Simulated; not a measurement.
# CoO: how settings move the results, part 2 of 2

Aim, for CoO: sweep the SCF method.

DFT PBE, scalar-relativistic, plane waves, PAW.

### Step 5. SCF method: direct-min

input.yaml reads:

```yaml
crystal:
  lattice:
    - [-1.5080001529, 1.5080001529, 2.1072499549]
    - [1.5080001529, -1.5080001529, 2.1072499549]
    - [1.5080001529, 1.5080001529, -2.1072499549]
  atoms:
    - { symbol: Co, position: [0.0, 0.0, 0.0], spin: 2.73 }
    - { symbol: O, position: [0.5, 0.5, 0.0], spin: 0.35 }
basis:
  ecutwfc: 420
kpoints:
  mp_grid: { grid: [20, 20, 20] }
hamiltonian:
  xc: pbe
scf:
  occupations: { method: gaussian, width: 0.1 }
  algorithm: direct_min
output:
  forces: true
  stress: true
  eigenvalues: true
  populations: true
magnetization:
  spin_polarized: true
```

Command:

```console
$ dft run input.yaml --threads 1 --pin off --max-ram 2560MiB --backend cpu --events-out ev --progress --plain --runs-dir out
```

What it wrote:

```text
Warning: RAYON_NUM_THREADS=1 ignored (pool sized by the plan → 1); use --threads N
Engine: dft, x86_64-unknown-linux-gnu
Pseudopotentials: kind: paw
Pseudopotential: Co, paw, valence charge 17, recommended cutoff 420 eV (normal), Co.paw
Pseudopotential: O, paw, valence charge 6, recommended cutoff 420 eV (normal), O.paw
Functional definition: PBE
  parameter kappa = 0.804
  parameter beta = 0.06672455060314922
  exchange = pbe_x(kappa = kappa, mu = beta*pi^2/3)
  correlation = pbe_c(beta = beta)
Crystal: 2 atoms, lattice volume = 19.168 Å³
Basis set: ecut = 420 eV, 339 PW (Γ), exchange–correlation on 48×48×48 points (8 copies of the dense FFT grid, shifted against one another)
Bands: 18, of which v1, the nominal top of the filled ones, is band 12 counted from 1 (11 counted from 0)
Symmetry: 16 space group operations
Space group: I4/mmm (ITA 139), of the structure as read, at distance tolerance 2.7e-5 Å
Magnetic group: BNS 139.531 (UNI 1191), of the structure as read, at distance tolerance 2.7e-5 Å
k-points: 641 of 8000
Non-local potential: Co, projectors of the file, l = 0: 3, l = 1: 2, l = 2: 3, l = 3: 1
Non-local potential: O, projectors of the file, l = 0: 2, l = 1: 2, l = 2: 1
PAW form: soft (Blöchl's): semilocal exchange-correlation on the pseudo side does not see the compensation charge
PAW one-centre angular grid: Co, 590 points (default); XC on 64 Gauss nodes
PAW one-centre angular grid: O, 110 points (default); XC on 64 Gauss nodes
Initial density: superposition of atomic densities (chi_scale 0.1, normalization cell, long waves kept (reshape's long-wave potential 0.00 eV rms))
Starting moments: Σ|m| = 3.08 μB on 2 of 2 sites
Initial wavefunctions: pseudopotential atomic-orbital guess
Functional: x = pbe(κ = 0.804, μ = 0.2195149727645171), c = pbe(β = 0.06672455060314922)
iter 1 solved again at ethr=3.59e-2 eV; its pass at ethr=1.00e-1 eV (dr2=8.27e0 eV) is discarded
SCF iter   1: F=—  HF=-5691.024820 eV  |F-HF|=—  |Δ(HF+E_count)|=         —  Δρ=1.80e-1 (↑7.86e-2 ↓1.80e-1)  dr2=8.24e0  dr2_m=9.66e-1  M=2.000 μB ∫|m|=2.000 μB  β_m=0.30  ethr=3.59e-2  ⟨swp⟩=2.0  Hψ=117476  notcnv=0
Mixer restart at iter 1: flushing history
preconditioner: auto → none  [metal: Δε(μ)=0.000 eV  Ē_g=14.817 eV  σ=0.100 eV  W_gap=0.00  n_scr=8 (ndim 8)  ℏωp=32.8 eV  f_vac=0.000  D(μ)=5.26/eV (n_scr^D=112)  sad-step TF]
SCF iter   2: F=—  HF=-5690.933948 eV  |F-HF|=—  |Δ(HF+E_count)|=   9.09e-2  Δρ=7.09e-2 (↑3.53e-2 ↓7.09e-2)  dr2=1.68e0  dr2_m=1.34e-1  M=2.285 μB ∫|m|=2.286 μB  β_m=0.39  ethr=3.58e-2  ⟨swp⟩=2.0  Hψ=46170  notcnv=0  defer=1
iter 3 solved again at ethr=5.58e-4 eV; its pass at ethr=7.32e-3 eV (dr2=1.28e-1 eV) is discarded
SCF iter   3: F=—  HF=-5691.335541 eV  |F-HF|=—  |Δ(HF+E_count)|=   4.02e-1  Δρ=4.26e-2 (↑2.44e-2 ↓4.26e-2)  dr2=1.22e-1  dr2_m=1.21e-1  M=2.676 μB ∫|m|=2.680 μB  β_m=0.51  ethr=5.58e-4  ⟨swp⟩=2.3  Hψ=98380  notcnv=0  defer=20
SCF iter   4: F=—  HF=-5691.846754 eV  |F-HF|=—  |Δ(HF+E_count)|=   5.11e-1  Δρ=4.94e-2 (↑1.99e-2 ↓4.94e-2)  dr2=2.08e-1  dr2_m=1.63e-1  M=2.862 μB ∫|m|=2.870 μB  ethr=5.30e-4  ⟨swp⟩=3.0  Hψ=56788  notcnv=0  defer=18
Mixer restart at iter 4: flushing history
SCF iter   5: F=—  HF=-5692.113499 eV  |F-HF|=—  |Δ(HF+E_count)|=   2.67e-1  Δρ=1.36e-2 (↑1.36e-2 ↓6.09e-3)  dr2=1.91e-2  dr2_m=7.88e-3  M=2.803 μB ∫|m|=2.815 μB  ethr=5.30e-4  ⟨swp⟩=3.2  Hψ=65620  notcnv=0  defer=13
SCF iter   6: F=—  HF=-5692.110654 eV  |F-HF|=—  |Δ(HF+E_count)|=   2.84e-3  Δρ=1.03e-2 (↑3.43e-3 ↓1.03e-2)  dr2=8.20e-3  dr2_m=7.04e-3  M=2.913 μB ∫|m|=2.926 μB  ethr=8.30e-5  ⟨swp⟩=3.0  Hψ=52635  notcnv=0  defer=1
SCF iter   7: F=—  HF=-5692.109468 eV  |F-HF|=—  |Δ(HF+E_count)|=   1.19e-3  Δρ=1.39e-3 (↑7.30e-4 ↓1.39e-3)  dr2=1.10e-4  dr2_m=1.85e-4  M=2.919 μB ∫|m|=2.934 μB  ethr=3.56e-5  ⟨swp⟩=2.0  Hψ=40018  notcnv=0  defer=1
SCF iter   8: F=—  HF=-5692.109482 eV  |F-HF|=—  |Δ(HF+E_count)|=   1.41e-5  Δρ=2.92e-4 (↑1.38e-4 ↓2.92e-4)  dr2=2.01e-6  dr2_m=7.62e-6  M=2.922 μB ∫|m|=2.937 μB  ethr=4.79e-7  ⟨swp⟩=3.0  Hψ=41947  notcnv=0  defer=1
Mixer restart at iter 8: flushing history
SCF iter   9: F=—  HF=-5692.109486 eV  |F-HF|=—  |Δ(HF+E_count)|=   3.86e-6  Δρ=3.01e-5 (↑3.01e-5 ↓2.32e-5)  dr2=1.09e-8  dr2_m=1.19e-7  M=2.924 μB ∫|m|=2.940 μB  ethr=8.75e-9  ⟨swp⟩=3.9  Hψ=52740  notcnv=0  defer=1
Mixer restart at iter 9: flushing history
SCF iter  10: F=-5692.109486 eV  HF=-5692.109486 eV  |F-HF|=7.86e-9  |Δ(HF+E_count)|=   4.48e-8  Δρ=5.42e-6 (↑3.62e-6 ↓5.42e-6)  dr2=5.97e-9  dr2_m=3.98e-10  M=2.924 μB ∫|m|=2.940 μB  ethr=4.74e-11  ⟨swp⟩=4.0  Hψ=65860  notcnv=0  defer=1
iter 11 did not close the SCF: its close was put off until two iterations running show no level that it waits for move by more than its bar (scf_convergence_deferred on its scf_iter line)
SCF iter  11: F=-5692.109486 eV  HF=-5692.109486 eV  |F-HF|=7.86e-9  |Δ(HF+E_count)|=  1.82e-12  Δρ=5.42e-6 (↑3.63e-6 ↓5.42e-6)  dr2=5.97e-9  dr2_m=3.99e-10  M=2.924 μB ∫|m|=2.940 μB  ethr=2.60e-11  ⟨swp⟩=4.0  Hψ=68136  notcnv=0  defer=1
iter 12 did not close the SCF: its close was put off until two iterations running show no level that it waits for move by more than its bar (scf_convergence_deferred on its scf_iter line)
SCF iter  12: F=-5692.109486 eV  HF=-5692.109486 eV  |F-HF|=1.16e-10  |Δ(HF+E_count)|=   1.02e-9  Δρ=3.12e-6 (↑1.07e-6 ↓3.12e-6)  dr2=5.35e-10  dr2_m=4.68e-10  M=2.924 μB ∫|m|=2.940 μB  ethr=2.60e-11  ⟨swp⟩=3.0  Hψ=46071  notcnv=0
SCF iter  13: F=-5692.109486 eV  HF=-5692.109486 eV  |F-HF|=0.00e0  |Δ(HF+E_count)|=  5.73e-10  Δρ=1.60e-7 (↑5.91e-8 ↓1.60e-7)  dr2=8.95e-13  dr2_m=1.59e-12  M=2.924 μB ∫|m|=2.940 μB  ethr=2.33e-12  ⟨swp⟩=2.9  Hψ=40348  notcnv=0
SCF 1 converged in 13 iterations: F = -5692.109486 eV  dr2 = 8.95e-13
  Residual-converged pass: ⟨swp⟩=2.0  Hψ=27495  notcnv=0  max |occ|·‖R‖ = 6.7e-6 eV (tolerance 6.7e-6 eV)  dr2=9.03e-13  dr2_m=1.65e-12  dr2_onsite=2.70e-12  max |Δocc| = 4.8e-11
the search or the solves at the SCF's close seem to have found levels that the self-consistency loop had missed (the run counts 5). By its estimate they hold under 1e-12 electrons; where the run keeps them, the occupations were computed again with them
SCF converged after 13 iterations
Magnetization: 2.9244 μB (12.9622 up, 10.0378 down)
Absolute magnetization: 2.9399 μB (∫|ρ↑−ρ↓|, with the PAW one-centre terms)
Spin contamination: 0.0079 ħ² per cell (⟨S²⟩ above its minimum at these occupations)
Per-site moments (μB) at R_I (Å): [(2.4811213446135323, 0.8692406063962499), (0.31922211609465145, 0.8692406063962499)]
Free energy (F): -5692.109486 eV
Harris-Foulkes:  -5692.109486 eV  (|F-HF|=0.00e0)
Internal energy: -5692.088642 eV  (E = F + TS)
E sigma→0 (E₀):  -5692.099064 eV
Entropy (-TS):   -0.020844 eV (-10.422 meV/atom)
Fermi energy:    14.057667 eV
--- Per-component energies (eV) ---
  E_band       = -302.065050
  E_kinetic    = 617.787067
  E_local      = -3421.664454  (includes V_loc(G=0)·N_el)
  E_nonlocal   = 514.252205
  E_hartree    = 1405.218744
  E_xc         = -228.713425
  E_vxc        = -293.938550  (∫ρ·V_xc dr)
  E_paw        = -1676.981114  (= ΣΔE_a)
  E_vpaw       = -528.941299  (= ΣTr[D̂ρ^β])
  E_aug_tail   = 0.002475  (compensation charges beyond the density's cutoff)
  E_ewald      = -2901.990140
  E_smearing   = -0.020844  (= −TS)
  E_closure    = -0.000000  (closes the sum)
  Σ components = -5692.109486   (vs F -5692.109486, Δ=0.00e0)
--- Forces (eV/Å), atoms counted from 1 ---
  atom   1  Co     0.00000000     0.00000000     0.00000000
  atom   2  O      0.00000000    -0.00000000     0.00000000
  max |Σ_I F_I| component: 5.14e-29 eV/Å
--- Stress (GPa, compression-positive) ---
       -0.026759       0.000000       0.000000
        0.000000      -0.026759       0.000000
       -0.000000       0.000000       0.040858
  P = ⅓ Tr σ = -0.0042 GPa (-0.042 kbar)
--- Band table (eV; the first three rows and the last of 1282) ---
  k-point 0 ↑: bands = ["-82.8319", "-46.1604", "-46.0637", "-46.0637", "-6.2779", "10.7513", "10.7632", "10.8171", "10.8580", "10.8580", "10.9013", "10.9013", "11.0405", "15.0039", "30.8053", "32.1028", "32.1028", "32.1577"]
  k-point 1 ↑: bands = ["-82.8319", "-46.1608", "-46.0646", "-46.0640", "-6.2430", "10.0168", "10.5412", "10.6187", "10.7629", "10.8795", "11.1834", "11.2862", "11.4359", "15.2597", "30.0761", "31.8033", "31.8037", "33.0142"]
  k-point 2 ↑: bands = ["-82.8316", "-46.1618", "-46.0671", "-46.0650", "-6.1422", "9.1861", "10.2548", "10.3346", "10.7871", "10.8166", "11.4855", "11.5858", "11.8422", "15.9480", "29.0973", "31.1286", "31.2003", "32.1528"]
  k-point 640 ↓: bands = ["-79.7656", "-43.1707", "-43.1048", "-43.1048", "-4.4044", "7.5490", "10.1104", "10.1104", "11.7706", "14.2018", "14.2018", "14.6589", "15.0577", "20.7412", "24.3976", "26.2602", "30.3053", "30.3053"]
--- Löwdin populations: 2 sites ---
  site symbol       q [e]    m [muB]
     0     Co     15.9068     2.5255
     1      O      6.9722     0.4034
  spilling = 0.005265 (of n_electrons = 23.000000)
```

Wall time 1.9 min (1 thread of Intel Xeon at 2.70GHz, shared host); peak memory 1.4 GiB.

This run gives -2846.0495 eV/atom at zero smearing, pressure 0.00 GPa and no gap on the mesh. Site moments in spheres: Co +2.48, O +0.32 μB; cell moment 2.92 μB.

### Step 6. SCF method: davidson

Edit input.yaml of step 5 so:

```diff
@@ -16,3 +16,3 @@
   occupations: { method: gaussian, width: 0.1 }
-  algorithm: direct_min
+  eigensolver: { kind: davidson }
 output:
```

Command:

```console
$ dft run input.yaml --threads 1 --pin off --max-ram 2560MiB --backend cpu --events-out ev --progress --plain --runs-dir out
```

What it wrote:

```text
Warning: RAYON_NUM_THREADS=1 ignored (pool sized by the plan → 1); use --threads N
Engine: dft, x86_64-unknown-linux-gnu
Pseudopotentials: kind: paw
Pseudopotential: Co, paw, valence charge 17, recommended cutoff 420 eV (normal), Co.paw
Pseudopotential: O, paw, valence charge 6, recommended cutoff 420 eV (normal), O.paw
Functional definition: PBE
  parameter kappa = 0.804
  parameter beta = 0.06672455060314922
  exchange = pbe_x(kappa = kappa, mu = beta*pi^2/3)
  correlation = pbe_c(beta = beta)
Crystal: 2 atoms, lattice volume = 19.168 Å³
Basis set: ecut = 420 eV, 339 PW (Γ), exchange–correlation on 48×48×48 points (8 copies of the dense FFT grid, shifted against one another)
Bands: 18, of which v1, the nominal top of the filled ones, is band 12 counted from 1 (11 counted from 0)
Symmetry: 16 space group operations
Space group: I4/mmm (ITA 139), of the structure as read, at distance tolerance 2.7e-5 Å
Magnetic group: BNS 139.531 (UNI 1191), of the structure as read, at distance tolerance 2.7e-5 Å
k-points: 641 of 8000
Non-local potential: Co, projectors of the file, l = 0: 3, l = 1: 2, l = 2: 3, l = 3: 1
Non-local potential: O, projectors of the file, l = 0: 2, l = 1: 2, l = 2: 1
PAW form: soft (Blöchl's): semilocal exchange-correlation on the pseudo side does not see the compensation charge
PAW one-centre angular grid: Co, 590 points (default); XC on 64 Gauss nodes
PAW one-centre angular grid: O, 110 points (default); XC on 64 Gauss nodes
Initial density: superposition of atomic densities (chi_scale 0.1, normalization cell, long waves kept (reshape's long-wave potential 0.00 eV rms))
Starting moments: Σ|m| = 3.08 μB on 2 of 2 sites
Initial wavefunctions: pseudopotential atomic-orbital guess
Functional: x = pbe(κ = 0.804, μ = 0.2195149727645171), c = pbe(β = 0.06672455060314922)
iter 1 solved again at ethr=3.59e-2 eV; its pass at ethr=1.00e-1 eV (dr2=8.27e0 eV) is discarded
SCF iter   1: F=—  HF=-5691.024820 eV  |F-HF|=—  |Δ(HF+E_count)|=         —  Δρ=1.80e-1 (↑7.86e-2 ↓1.80e-1)  dr2=8.24e0  dr2_m=9.66e-1  M=2.000 μB ∫|m|=2.000 μB  β_m=0.30  ethr=3.59e-2  ⟨swp⟩=2.0  Hψ=117476  notcnv=0
Mixer restart at iter 1: flushing history
preconditioner: auto → none  [metal: Δε(μ)=0.000 eV  Ē_g=14.817 eV  σ=0.100 eV  W_gap=0.00  n_scr=8 (ndim 8)  ℏωp=32.8 eV  f_vac=0.000  D(μ)=5.26/eV (n_scr^D=112)  sad-step TF]
SCF iter   2: F=—  HF=-5690.933941 eV  |F-HF|=—  |Δ(HF+E_count)|=   9.09e-2  Δρ=7.09e-2 (↑3.53e-2 ↓7.09e-2)  dr2=1.68e0  dr2_m=1.34e-1  M=2.285 μB ∫|m|=2.286 μB  β_m=0.39  ethr=3.58e-2  ⟨swp⟩=2.0  Hψ=46170  notcnv=0  defer=1
iter 3 solved again at ethr=5.58e-4 eV; its pass at ethr=7.32e-3 eV (dr2=1.28e-1 eV) is discarded
SCF iter   3: F=—  HF=-5691.335530 eV  |F-HF|=—  |Δ(HF+E_count)|=   4.02e-1  Δρ=4.26e-2 (↑2.44e-2 ↓4.26e-2)  dr2=1.22e-1  dr2_m=1.21e-1  M=2.676 μB ∫|m|=2.680 μB  β_m=0.51  ethr=5.58e-4  ⟨swp⟩=2.3  Hψ=98380  notcnv=0  defer=20
SCF iter   4: F=—  HF=-5691.846737 eV  |F-HF|=—  |Δ(HF+E_count)|=   5.11e-1  Δρ=4.94e-2 (↑1.99e-2 ↓4.94e-2)  dr2=2.08e-1  dr2_m=1.63e-1  M=2.862 μB ∫|m|=2.870 μB  β_m=0.76  ethr=5.30e-4  ⟨swp⟩=3.0  Hψ=56788  notcnv=0  defer=18
SCF iter   5: F=—  HF=-5692.094811 eV  |F-HF|=—  |Δ(HF+E_count)|=   2.48e-1  Δρ=1.40e-2 (↑1.40e-2 ↓9.89e-3)  dr2=4.74e-2  dr2_m=1.25e-2  M=2.949 μB ∫|m|=2.962 μB  β_m=0.72  ethr=5.30e-4  ⟨swp⟩=3.0  Hψ=61555  notcnv=0  defer=10
SCF iter   6: F=—  HF=-5692.107749 eV  |F-HF|=—  |Δ(HF+E_count)|=   1.29e-2  Δρ=7.92e-3 (↑4.92e-3 ↓7.92e-3)  dr2=8.00e-3  dr2_m=4.87e-3  M=2.926 μB ∫|m|=2.942 μB  β_m=0.70  ethr=2.06e-4  ⟨swp⟩=3.0  Hψ=58303  notcnv=0  defer=11
SCF iter   7: F=—  HF=-5692.109354 eV  |F-HF|=—  |Δ(HF+E_count)|=   1.61e-3  Δρ=4.34e-3 (↑1.39e-3 ↓4.34e-3)  dr2=2.54e-3  dr2_m=8.94e-4  M=2.921 μB ∫|m|=2.937 μB  β_m=0.75  ethr=3.48e-5  ⟨swp⟩=2.8  Hψ=40168  notcnv=0  defer=2
SCF iter   8: F=—  HF=-5692.109439 eV  |F-HF|=—  |Δ(HF+E_count)|=   8.44e-5  Δρ=7.34e-4 (↑2.57e-4 ↓7.34e-4)  dr2=5.76e-5  dr2_m=3.03e-5  M=2.923 μB ∫|m|=2.938 μB  β_m=0.88  ethr=1.11e-5  ⟨swp⟩=2.6  Hψ=41816  notcnv=0  defer=1
SCF iter   9: F=—  HF=-5692.109477 eV  |F-HF|=—  |Δ(HF+E_count)|=   3.85e-5  Δρ=4.67e-4 (↑2.23e-4 ↓4.67e-4)  dr2=1.44e-5  dr2_m=1.82e-5  M=2.925 μB ∫|m|=2.940 μB  β_m=0.94  ethr=2.50e-7  ⟨swp⟩=3.4  Hψ=52346  notcnv=0  defer=1
SCF iter  10: F=—  HF=-5692.109486 eV  |F-HF|=—  |Δ(HF+E_count)|=   9.05e-6  Δρ=1.54e-4 (↑1.20e-4 ↓1.54e-4)  dr2=4.86e-6  dr2_m=6.54e-7  M=2.925 μB ∫|m|=2.940 μB  β_m=0.84  ethr=6.25e-8  ⟨swp⟩=3.0  Hψ=44821  notcnv=0  defer=1
SCF iter  11: F=—  HF=-5692.109486 eV  |F-HF|=—  |Δ(HF+E_count)|=   7.11e-7  Δρ=8.88e-5 (↑8.87e-5 ↓8.88e-5)  dr2=1.01e-6  dr2_m=1.11e-6  M=2.924 μB ∫|m|=2.940 μB  β_m=0.84  ethr=2.11e-8  ⟨swp⟩=3.0  Hψ=52644  notcnv=0  defer=1
SCF iter  12: F=—  HF=-5692.109486 eV  |F-HF|=—  |Δ(HF+E_count)|=   1.93e-7  Δρ=1.98e-5 (↑1.98e-5 ↓1.15e-5)  dr2=7.63e-8  dr2_m=1.20e-8  M=2.924 μB ∫|m|=2.940 μB  β_m=0.92  ethr=4.37e-9  ⟨swp⟩=3.0  Hψ=42762  notcnv=0  defer=1
SCF iter  13: F=-5692.109486 eV  HF=-5692.109486 eV  |F-HF|=4.17e-9  |Δ(HF+E_count)|=   1.20e-8  Δρ=7.70e-6 (↑1.51e-6 ↓7.70e-6)  dr2=5.57e-9  dr2_m=2.11e-9  M=2.924 μB ∫|m|=2.940 μB  ethr=3.32e-10  ⟨swp⟩=3.0  Hψ=52259  notcnv=0  defer=1
SCF 1 converged in 13 iterations: F = -5692.109486 eV  dr2 = 5.57e-9
  Residual-converged pass: ⟨swp⟩=2.6  Hψ=39389  notcnv=0  max |occ|·‖R‖ = 6.7e-6 eV (tolerance 6.7e-6 eV)  dr2=5.93e-9  dr2_m=2.15e-9  dr2_onsite=4.46e-9  max |Δocc| = 1.9e-9
the search or the solves at the SCF's close seem to have found levels that the self-consistency loop had missed (the run counts 4). By its estimate they hold under 1e-12 electrons; where the run keeps them, the occupations were computed again with them
SCF converged after 13 iterations
Magnetization: 2.9244 μB (12.9622 up, 10.0378 down)
Absolute magnetization: 2.9399 μB (∫|ρ↑−ρ↓|, with the PAW one-centre terms)
Spin contamination: 0.0079 ħ² per cell (⟨S²⟩ above its minimum at these occupations)
Per-site moments (μB) at R_I (Å): [(2.4811327237853518, 0.8692406063962499), (0.3192220801335074, 0.8692406063962499)]
Free energy (F): -5692.109486 eV
Harris-Foulkes:  -5692.109486 eV  (|F-HF|=4.17e-9)
Internal energy: -5692.088642 eV  (E = F + TS)
E sigma→0 (E₀):  -5692.099064 eV
Entropy (-TS):   -0.020844 eV (-10.422 meV/atom)
Fermi energy:    14.057716 eV
--- Per-component energies (eV) ---
  E_band       = -302.064004
  E_kinetic    = 617.787253
  E_local      = -3421.661220  (includes V_loc(G=0)·N_el)
  E_nonlocal   = 514.251406
  E_hartree    = 1405.215973
  E_xc         = -228.713539
  E_vxc        = -293.938699  (∫ρ·V_xc dr)
  E_paw        = -1676.980850  (= ΣΔE_a)
  E_vpaw       = -528.940931  (= ΣTr[D̂ρ^β])
  E_aug_tail   = 0.002475  (compensation charges beyond the density's cutoff)
  E_ewald      = -2901.990140
  E_smearing   = -0.020844  (= −TS)
  E_closure    = -0.000000  (closes the sum)
  Σ components = -5692.109486   (vs F -5692.109486, Δ=0.00e0)
--- Forces (eV/Å), atoms counted from 1 ---
  atom   1  Co    -0.00000000     0.00000000     0.00000000
  atom   2  O     -0.00000000    -0.00000000     0.00000000
  max |Σ_I F_I| component: 3.16e-30 eV/Å
--- Stress (GPa, compression-positive) ---
       -0.027009       0.000000       0.000000
        0.000000      -0.027009       0.000000
       -0.000000      -0.000000       0.040139
  P = ⅓ Tr σ = -0.0046 GPa (-0.046 kbar)
--- Band table (eV; the first three rows and the last of 1282) ---
  k-point 0 ↑: bands = ["-82.8318", "-46.1604", "-46.0635", "-46.0635", "-6.2779", "10.7514", "10.7633", "10.8171", "10.8580", "10.8580", "10.9013", "10.9013", "11.0407", "15.0039", "30.8054", "32.1028", "32.1028", "32.1578"]
  k-point 1 ↑: bands = ["-82.8318", "-46.1608", "-46.0644", "-46.0639", "-6.2430", "10.0168", "10.5412", "10.6188", "10.7630", "10.8795", "11.1834", "11.2863", "11.4360", "15.2597", "30.0761", "31.8033", "31.8037", "33.0142"]
  k-point 2 ↑: bands = ["-82.8315", "-46.1618", "-46.0670", "-46.0649", "-6.1422", "9.1862", "10.2548", "10.3346", "10.7872", "10.8166", "11.4855", "11.5859", "11.8423", "15.9480", "29.0973", "31.1286", "31.2003", "32.1528"]
  k-point 640 ↓: bands = ["-79.7656", "-43.1706", "-43.1047", "-43.1047", "-4.4044", "7.5490", "10.1104", "10.1104", "11.7706", "14.2018", "14.2018", "14.6590", "15.0577", "20.7412", "24.3976", "26.2602", "30.3053", "30.3053"]
--- Löwdin populations: 2 sites ---
  site symbol       q [e]    m [muB]
     0     Co     15.9067     2.5256
     1      O      6.9722     0.4034
  spilling = 0.005265 (of n_electrons = 23.000000)
```

Run time: 53 s. Hardware: 1 thread of Intel Xeon at 2.70GHz, shared host; peak memory 0.54 GiB.

Read-out: -2846.0495 eV/atom at zero smearing, pressure 0.00 GPa and no gap on the mesh. Site moments in spheres: Co +2.48, O +0.32 μB; cell moment 2.92 μB.

### Step 7. What the SCF method changes

Broyden and MSR1 are mixers and start from plain atomic densities here; direct minimisation and the Davidson eigensolver start from the program's default start, so the two pairs are not like for like.

```
SCF method  converged  SCF cycles  energy above the lowest (meV/atom)  CPU time
   broyden        yes          27                                0.00      53 s
      msr1        yes          22                                0.00      46 s
direct-min        yes          13                                0.00   1.9 min
  davidson        yes          13                                0.00      53 s
```

CPU times come from a shared host, so they are rough.

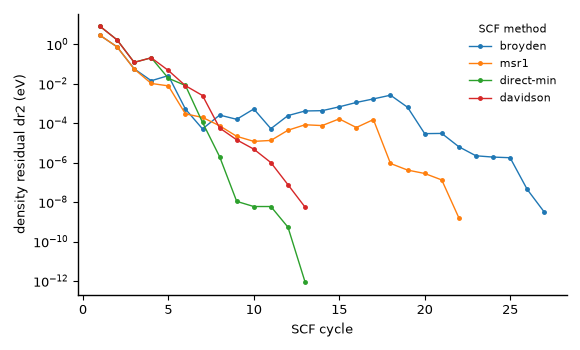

Density residual by cycle (the first 60 at most).

### Step 8. Results

The summary covers parts 1 to 2.

| quantity | value |
| --- | --- |
| fewest cycles, SCF method | 13 with direct-min and davidson |

In words: Cycles by SCF method: 13 for direct-min and davidson, up to 27 for broyden. Cycles differ in cost: the least time, 46 s, goes to msr1, and the two pairs had different starts. All converged runs end on the same energy: here the setting changes the path, not the answer. With one magnetic atom in the cell only ferromagnetic order fits, and no U was applied, so an antiferromagnetic state was not tested. Without a U such compounds often come out metallic though many are antiferromagnetic insulators.
